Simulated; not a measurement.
# LaNbO4 (I4_1/a):H_i (+1), local modes and isotope shifts

Which modes are local to H_i in LaNbO4 (I4_1/a), and how do they shift with mass?

Main program and level: unnamed code; plane-wave PAW DFT, LDA; finite-displacement force constants among the atoms nearest to a defect, the others at rest.

## Step 1: The structure

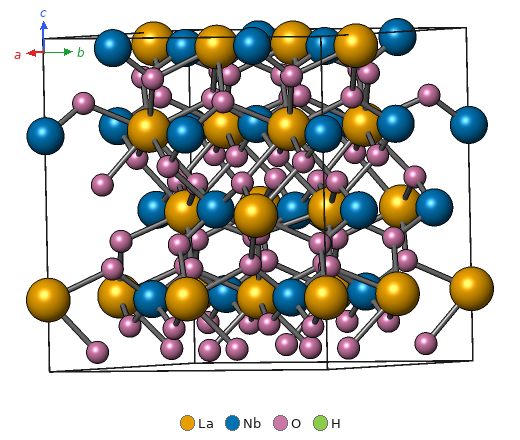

The cell as given, slightly off an axis (lanthanum orange, niobium blue, oxygen pink, hydrogen green). H lies hidden behind other atoms in this view. Some periodic images of atoms are drawn too.

The cell holds 97 atoms: 16 La, 16 Nb, 64 O and 1 H. Its edges and angles: a = 10.654 Å, b = 10.654 Å, c = 11.315 Å, α = 90.0°, β = 90.0°, γ = 90.0°. It derives from LaNbO4 (space group I4_1/a). Nearest the centre at fractional (0.750, 0.750, 0.785): H97 at 0.90 Å, O84 at 1.77 Å, O85 at 1.92 Å, O87 at 2.10 Å, O82 at 2.14 Å, O96 at 2.35 Å, O89 at 2.37 Å, Nb78 at 2.58 Å. The cell carries charge +1.

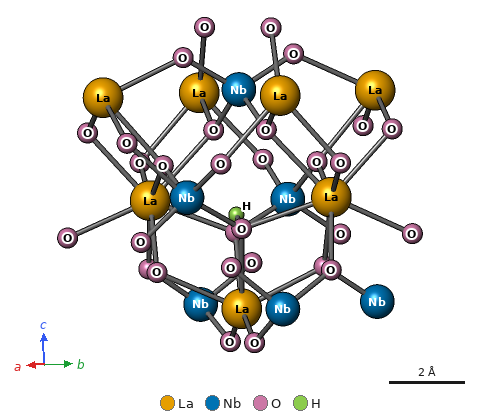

The atoms within 5 Å of the centre.

The cell's shortest repeat is 10.7 Å.

## Step 2: Vibrational modes, charge +1

Displacing only the atoms next to the defect is far cheaper than the whole cell and serves for modes that stay there; each atom costs up to six self-consistent solves.

The 5 atoms nearest to the defect's light atom are displaced in turn, the others stay at rest.

File phon.qp1/input.yaml:

```yaml
crystal:
  lattice:
    - [10.65365159, 0.0, 0.0]
    - [0.0, 10.65365159, 0.0]
    - [0.0, 0.0, 11.31488609]
  atoms:
    - { symbol: La, position: [-0.0010470241, -0.00221429285, 0.00293367663] }
    - { symbol: La, position: [0.24919994081, 0.25031510041, 0.50061360872] }
[... 22 atom lines left out ...]
    - { symbol: La, position: [0.00179030729, 0.49554022365, 0.0015064875] }
[... 5 atom lines left out ...]
    - { symbol: Nb, position: [0.01852554627, 0.73736699669, 0.7630209672] }
[... 4 atom lines left out ...]
    - { symbol: O, position: [0.37941209092, 0.83744254611, 0.65884629975] }
    - { symbol: O, position: [0.12627442665, 0.66103439691, 0.66000696066] }
[... 1 atom line left out ...]
    - { symbol: O, position: [0.15409210215, 0.64103699784, 0.89632475818] }
[... 1 atom line left out ...]
    - { symbol: O, position: [0.08648129603, 0.87144925321, 0.84345887619] }
[... 2 atom lines left out ...]
    - { symbol: O, position: [0.39262164064, 0.59045101666, 0.59314608023] }
    - { symbol: O, position: [0.1053809884, 0.90527214865, 0.59820535676] }
[... 2 atom lines left out ...]
    - { symbol: O, position: [0.41431625913, 0.63955734507, 0.83876534458] }
    - { symbol: La, position: [0.49657573589, 0.00494452555, 0.00210646965] }
[... 2 atom lines left out ...]
    - { symbol: La, position: [0.74650145662, 0.00546056943, 0.75480922792] }
[... 5 atom lines left out ...]
    - { symbol: O, position: [0.83637348038, 0.36277066383, 0.91431664603] }
[... 4 atom lines left out ...]
    - { symbol: O, position: [0.66195803388, 0.13804173085, 0.91375209164] }
[... 1 atom line left out ...]
    - { symbol: O, position: [0.58148720841, 0.37705891983, 0.83704889423] }
[... 2 atom lines left out ...]
    - { symbol: O, position: [0.87518437751, 0.06838701193, 0.5850836539] }
    - { symbol: O, position: [0.62414293924, 0.41801921614, 0.58542866018] }
[... 2 atom lines left out ...]
    - { symbol: O, position: [0.91622774491, 0.12219957706, 0.83968843547] }
    - { symbol: La, position: [0.50036521979, 0.50671202788, -0.00018787213] }
    - { symbol: La, position: [0.74895012234, 0.74545946291, 0.49211316874] }
[... 1 atom line left out ...]
    - { symbol: La, position: [0.75312504229, 0.49330699926, 0.75062709946] }
[... 1 atom line left out ...]
    - { symbol: Nb, position: [0.74886821144, 0.7497757084, 0.01236251899] }
    - { symbol: Nb, position: [0.5023567574, 0.75354872953, 0.7456224519] }
[... 2 atom lines left out ...]
    - { symbol: O, position: [0.82893007108, 0.86744213688, 0.91858276673] }
    - { symbol: O, position: [0.632836544, 0.59512661104, 0.15805904225] }
    - { symbol: O, position: [0.86311051908, 0.80971835484, 0.68472385082] }
    - { symbol: O, position: [0.63934555842, 0.67454954939, 0.67110828189] }
[... 1 atom line left out ...]
    - { symbol: O, position: [0.66975189332, 0.63450662635, 0.91480335424] }
[... 1 atom line left out ...]
    - { symbol: O, position: [0.57622970018, 0.87783497149, 0.83560304524] }
[... 1 atom line left out ...]
    - { symbol: O, position: [0.62622334332, 0.84318935757, 0.09308581095] }
    - { symbol: O, position: [0.88060152057, 0.57572667456, 0.58285274903] }
    - { symbol: O, position: [0.62020712714, 0.9146837215, 0.58805907681] }
    - { symbol: O, position: [0.87307777492, 0.65819842188, 0.09198047452] }
[... 1 atom line left out ...]
    - { symbol: O, position: [0.91926104783, 0.61969371795, 0.83708032988] }
    - { symbol: H, position: [0.79225746435, 0.75824933002, 0.71643499978] }
  host:
    repeats: [2, 2, 1]
    atoms:
      - { symbol: La, position: [0.0, 0.0, 0.0] }
      - { symbol: La, position: [0.5, 0.5, 0.5] }
      # ... 22 more atoms of the perfect host
total_charge: 1
basis:
  ecutwfc: 420
  xc_grid: 2
hamiltonian:
  xc: lda
kpoints:
  mp_grid: { grid: [1, 1, 1] }
scf:
  occupations: { method: fermi_dirac, width: 0.01 }
  max_iter: 60
output: {}
checkpoint:
  read: "../qp1.relax_smeared.run"
  write: "../phon.qp1.run"
  compress: false
  write_wavefunctions: false
  write_every: 100000
phonons:
  supercell: [1, 1, 1]
  displaced_sites: [30, 83, 84, 95, 96]
```

Command:

```
$ dft run input.yaml --threads 4 --pin off --max-ram 7536MiB --backend cpu --events-out ev --progress --plain --runs-dir out
```

Numbers of over 12 decimals in the logs are rounded to 6 here.

Log:

```text
[... repeated set-up lines and file paths are left out, and long positions are rounded to six places ...]
Engine: dft, x86_64-unknown-linux-gnu
Pseudopotentials: kind: paw
Pseudopotential: La, paw, valence charge 11, recommended cutoff 420 eV (normal), La.paw
Pseudopotential: Nb, paw, valence charge 13, recommended cutoff 420 eV (normal), Nb.paw
Pseudopotential: O, paw, valence charge 6, recommended cutoff 420 eV (normal), O.paw
Pseudopotential: H, paw, valence charge 1, recommended cutoff 420 eV (normal), H.paw
Functional definition: SPW92
  exchange = slater_x
  correlation = pw_c
Crystal: 97 atoms, lattice volume = 1284.243 Å³
Basis set: ecut = 420 eV, 25065 PW (Γ), exchange–correlation on 144×144×160 points (8 copies of the dense FFT grid, shifted against one another)
Bands: 481, of which v1, the nominal top of the filled ones, is band 384 counted from 1 (383 counted from 0)
Symmetry: 1 space group operations
k-points: 1
Non-local potential: La, projectors of the file, l = 0: 3, l = 1: 2, l = 2: 2, l = 3: 3
Non-local potential: Nb, projectors of the file, l = 0: 3, l = 1: 2, l = 2: 2, l = 3: 1
Non-local potential: O, projectors of the file, l = 0: 2, l = 1: 2, l = 2: 1
Non-local potential: H, projectors of the file, l = 0: 2, l = 1: 1
PAW form: soft (Blöchl's): semilocal exchange-correlation on the pseudo side does not see the compensation charge
PAW frozen core: La, regenerated for the run's functional, and the local potential with it (the file was generated under x = pbe(κ = 0.804, μ = 0.219515), c = pbe(β = 0.066725))
PAW frozen core: Nb, regenerated for the run's functional, and the local potential with it (the file was generated under x = pbe(κ = 0.804, μ = 0.219515), c = pbe(β = 0.066725))
PAW frozen core: O, regenerated for the run's functional, and the local potential with it (the file was generated under x = pbe(κ = 0.804, μ = 0.219515), c = pbe(β = 0.066725))
PAW one-centre angular grid: La, 590 points (default); XC on 64 Gauss nodes
PAW one-centre angular grid: Nb, 590 points (default); XC on 64 Gauss nodes
PAW one-centre angular grid: O, 110 points (default); XC on 64 Gauss nodes
PAW one-centre angular grid: H, 110 points (default); XC on 64 Gauss nodes
Initial density: read from a saved state, or passed on in memory by an earlier SCF of this step, an earlier step, the calling program or the single point that the run made first
Initial wavefunctions: those read from a saved state, or passed on in memory by an earlier step or the calling program
Functional: x = slater, c = lda
iter 1 solved again at ethr=4.13e-12 eV; its pass at ethr=3.10e-3 eV (dr2=3.17e-8 eV) is discarded
SCF iter   1: F=—  HF=-204009.414908 eV  |F-HF|=—  |Δ(HF+E_count)|=         —  Δρ=1.61e-6  dr2=3.16e-8  ethr=4.13e-12  ⟨swp⟩=4.0  Hψ=1353  notcnv=0
preconditioner: auto → Resta (q_TF=auto, 2.504 Å⁻¹)  ε∞=5.7  [insulator: Δε(μ)=3.786 eV  Ē_g=11.837 eV  σ=0.010 eV  W_gap=1.00  n_scr=356 (ndim 8)  ℏωp=25.5 eV  f_vac=0.021  D(μ)=0.00/eV (n_scr^D=0)  ε∞_Penn≈5.7]
SCF iter   2: F=—  HF=-204009.414908 eV  |F-HF|=—  |Δ(HF+E_count)|=   4.98e-9  Δρ=6.36e-7  dr2=6.28e-9  ethr=4.11e-12  ⟨swp⟩=3.0  Hψ=786  notcnv=0
SCF iter   3: F=—  HF=-204009.414908 eV  |F-HF|=—  |Δ(HF+E_count)|=  4.07e-10  Δρ=3.62e-7  dr2=2.54e-9  ethr=1.00e-12  ⟨swp⟩=2.0  Hψ=780  notcnv=0
SCF iter   4: F=—  HF=-204009.414908 eV  |F-HF|=—  |Δ(HF+E_count)|=  1.16e-10  Δρ=3.63e-7  dr2=1.70e-9  ethr=1.00e-12  ⟨swp⟩=2.0  Hψ=725  notcnv=0
SCF iter   5: F=—  HF=-204009.414908 eV  |F-HF|=—  |Δ(HF+E_count)|=  1.75e-10  Δρ=6.95e-8  dr2=6.90e-11  ethr=1.00e-12  ⟨swp⟩=2.0  Hψ=665  notcnv=0
SCF iter   6: F=-204009.414908 eV  HF=-204009.414908 eV  |F-HF|=0.00e0  |Δ(HF+E_count)|=  1.75e-10  Δρ=1.85e-8  dr2=4.95e-12  ethr=1.00e-12  ⟨swp⟩=4.0  Hψ=1557  notcnv=0
SCF 1 converged in 6 iterations: F = -204009.414908 eV  dr2 = 4.95e-12
[...]
SCF 7 converged in 5 iterations: F = -204009.414800 eV  dr2 = 5.57e-12
[...]
SCF 8 converged in 9 iterations: F = -204009.414860 eV  dr2 = 3.87e-12
[...]
SCF 9 converged in 4 iterations: F = -204009.414861 eV  dr2 = 2.52e-12
[...]
SCF 10 converged in 9 iterations: F = -204009.414872 eV  dr2 = 2.84e-12
[...]
SCF 11 converged in 4 iterations: F = -204009.414878 eV  dr2 = 1.05e-12
[...]
SCF 12 converged in 9 iterations: F = -204009.414869 eV  dr2 = 2.36e-12
[...]
SCF 13 converged in 4 iterations: F = -204009.414880 eV  dr2 = 1.08e-12
[...]
SCF 14 converged in 9 iterations: F = -204009.414853 eV  dr2 = 1.50e-12
[...]
SCF 27 converged in 4 iterations: F = -204009.414861 eV  dr2 = 2.44e-12
[...]
SCF 28 converged in 10 iterations: F = -204009.414859 eV  dr2 = 6.45e-13
[...]
SCF 29 converged in 4 iterations: F = -204009.414862 eV  dr2 = 3.34e-12
[...]
SCF 30 converged in 9 iterations: F = -204009.414871 eV  dr2 = 3.97e-12
[...]
SCF 31 converged in 4 iterations: F = -204009.414872 eV  dr2 = 1.24e-12
SCF converged after 6 iterations
Free energy (F): -204009.414908 eV
Harris-Foulkes:  -204009.414908 eV  (|F-HF|=0.00e0)
Internal energy: -204009.414908 eV  (E = F + TS)
E sigma→0 (E₀):  -204009.414908 eV
Fermi energy:    10.961692 eV
--- Per-component energies (eV) ---
  E_band       = -2654.356312
  E_kinetic    = 20602.199560
  E_local      = -42067.839916  (includes V_loc(G=0)·N_el)
  E_nonlocal   = 6725.041086
  E_hartree    = 14523.920260
  E_xc         = -9672.246243
  E_vxc        = -11762.367337  (∫ρ·V_xc dr)
  E_paw        = -140753.937042  (= ΣΔE_a)
  E_vpaw       = -5199.389110  (= ΣTr[D̂ρ^β])
  E_aug_tail   = 0.158943  (compensation charges beyond the density's cutoff)
  E_ewald      = -53384.889103
  E_core_change = 18.177546  (= ΣΔE_core)
  E_smearing   = -0.000000  (= −TS)
  E_closure    = 0.000000  (closes the sum)
  E_deformation_potential = 19.457752  (in the stress; not in F)
  Σ components = -204009.414908   (vs F -204009.414908, Δ=0.00e0)
--- Forces (eV/Å), atoms counted from 1 ---
  atom   1  La     0.00028533     0.00028395     0.00094050
  atom   2  La     0.00011545    -0.00032545     0.00123020
  [... 49 atoms left out ...]
  atom  52  La    -0.00013869     0.00289530     0.00098644
  [... 25 atoms left out ...]
  atom  78  Nb    -0.00064490     0.00125041     0.00189257
  atom  79  Nb    -0.00238905    -0.00105546    -0.00120452
  [... 2 atoms left out ...]
  atom  82  O     -0.00040529    -0.00133520     0.00011187
  [... 1 atom left out ...]
  atom  84  O     -0.00470004    -0.00385984     0.00199692
  atom  85  O     -0.00015781    -0.00118245    -0.00213718
  [... 1 atom left out ...]
  atom  87  O      0.00113843     0.00077951    -0.00070524
  [... 1 atom left out ...]
  atom  89  O      0.00100990     0.00174323     0.00046884
  [... 6 atoms left out ...]
  atom  96  O      0.00104100    -0.00056459    -0.00018216
  atom  97  H      0.00463400     0.00480491    -0.00245738
  max |Σ_I F_I| component: 2.48e-7 eV/Å
--- Band table (eV) ---
  k-point 0: bands = ["-45.1490", "-44.7588", "-44.7538", "-44.7428", [... 473 left out ...] "14.7628", "14.7654", "14.7725", "14.7826"]
--- Phonons: 30 displaced members + reference (amplitude 0.0025 Å, Σ member SCF iterations 202) ---
  symmetry images taken by strict's conditions (phonons.symmetry_images: auto; settled by no image being taken that strict refuses)
  force constants formed among 5 of 97 sites (Nb 30, O 83, O 84, O 95, H 96); the other 92 at rest. The modes move the named sites alone.
  the frequencies, the zero-point energy and the sums are of the block with the acoustic sum rule laid on its rows. Row sums over every site: 2.3e-4 eV/Å² at the most
  transpose residual: 3.1e-4 eV/Å²
  largest component of a force at the reference: 4.8e-3 eV/Å on a named site, 3.7e-3 eV/Å on a site at rest
  frequencies among the named sites at Γ of the cell (cm⁻¹): 145.87 232.80 237.12 244.75 314.85 334.49 380.67 386.73 412.14 516.01 619.43 729.45 806.10 973.20 3236.11
  unstable modes among the named sites: 0
  frequencies as built, with no sum rule (cm⁻¹): 145.87 232.80 237.12 244.75 314.85 334.49 380.67 386.73 412.15 516.01 619.43 729.45 806.12 973.20 3236.11
  zero-point energy: 0.593247 eV/cell   skipped modes (ω ≤ 0): 0
  not written: the harmonic force-constant file, the file of eigenvectors (these modes' are written with the force constants), the density of states and the dispersion, which are of every site
```

Run time: 3.6 min. Hardware: 4 threads of Intel Xeon 6975P-C (Granite Rapids), shared host; peak memory 2.1 GiB.

The column dr2 measures how far the density is from self-consistency, as an energy; F and HF (Harris–Foulkes) agree once it is small.

Frequencies (cm⁻¹): 146, 233, 237, 245, 315, 334, 381, 387, 412, 516, 619, 729, 806, 973, 3236.

The highest modes, neighbours within 0.3 cm⁻¹ together, with the atoms that hold the largest share of the mass-weighted motion:

```csv
mode (cm⁻¹),modes,mostly on,share
3236,1,H97,0.94
973,1,H97,0.96
806,1,H97,0.87
729,1,O96,0.86
619,1,O85,0.91
516,1,O84,0.82
412,1,O96,0.81
387,1,O85,0.91
381,1,Nb31,0.73
334,1,O84,0.75
315,1,3 O atoms,0.56
245,1,3 O atoms,0.61
```

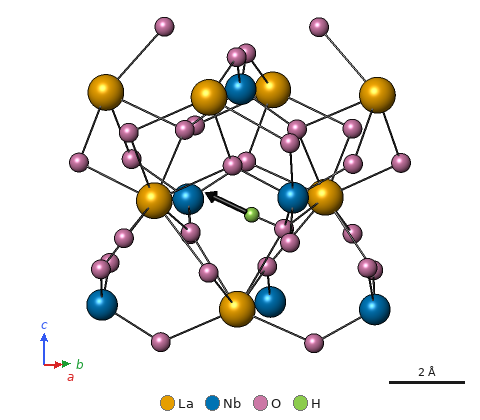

Displacements in the mode at 3236 cm⁻¹; arrows are exaggerated.

The same force constants with one atom's mass changed (harmonic; one of equivalent atoms and modes; a selection: the three modes with most weight on each atom were tried, and rows pass where the shift fits the atom's share). 0.113 u is the muon, whose zero-point motion makes the harmonic value poor.

```csv
atom,mass (u),new mass (u),mode (cm⁻¹),with the new mass (cm⁻¹),old over new
H97,1.008,0.113,3236,9396,0.344
H97,1.008,0.113,973,2860,0.340
H97,1.008,2.014,3236,2356,1.374
H97,1.008,2.014,973,706,1.377
H97,1.008,2.014,806,659,1.223
H97,1.008,3.016,3236,1978,1.636
H97,1.008,3.016,973,608,1.601
O85,15.999,17.999,619,587,1.055
O84,15.999,17.999,516,492,1.049
O85,15.999,17.999,387,366,1.056
O84,15.999,17.999,334,321,1.041
O84,15.999,17.999,315,306,1.031
O85,15.999,17.999,237,224,1.056
```

## Step 3: Summary of results

| Property | Result |
| --- | --- |
| atoms displaced | 5 |
| highest modes | 3236, 973, 806, 729 cm⁻¹ |
| highest mode lies on | H97, share 0.94 |

**Reading.** The highest mode among the displaced atoms lies at 3236 cm⁻¹, with a share of 0.94 on H97. More than 3 % above the host's highest zone-centre mode (826 cm⁻¹, from a linear-response run of the host's unit cell, which may be at another functional or a lower cutoff, so it is good to some per cent) lie 3236 cm⁻¹ (H97), 973 cm⁻¹ (H97). A mode above the host's spectrum can't spread into the crystal, and holding atoms can only lower the highest mode, so that one is local unless the host has higher modes off the zone centre. In the relaxed cell the nearest neighbours of H97 are O84 at 1.00 Å, O85 at 1.93 Å and O96 at 2.42 Å. Deuterium moves the 3236 cm⁻¹ mode to 2356 cm⁻¹, a ratio of 1.374 against √2 = 1.414 for a hydrogen on a fixed wall. These values are harmonic: anharmonicity lowers a free stretch of hydrogen by some per cent, and for hydrogen in a short hydrogen bond or a bridge it is much larger. Limits: harmonic modes at zero temperature, the far atoms held, one cell of 97 atoms sampled at the zone centre, and LDA's own bond lengths, which move frequencies by a few per cent.

[Logs are printed without paths, hosts, clocks, repeated set-up lines and the standing remarks that a program may print on its own settings, such as how far it seeks lower states.]

[Hosts, paths, dates, database ids (printed as entryN), source tags and the programs' standing remarks are cut or masked in the printed files.]

[For some hosts the program warned that the k-mesh of the response run may be too coarse for force constants and the static dielectric constant; such warnings are not shown here.]
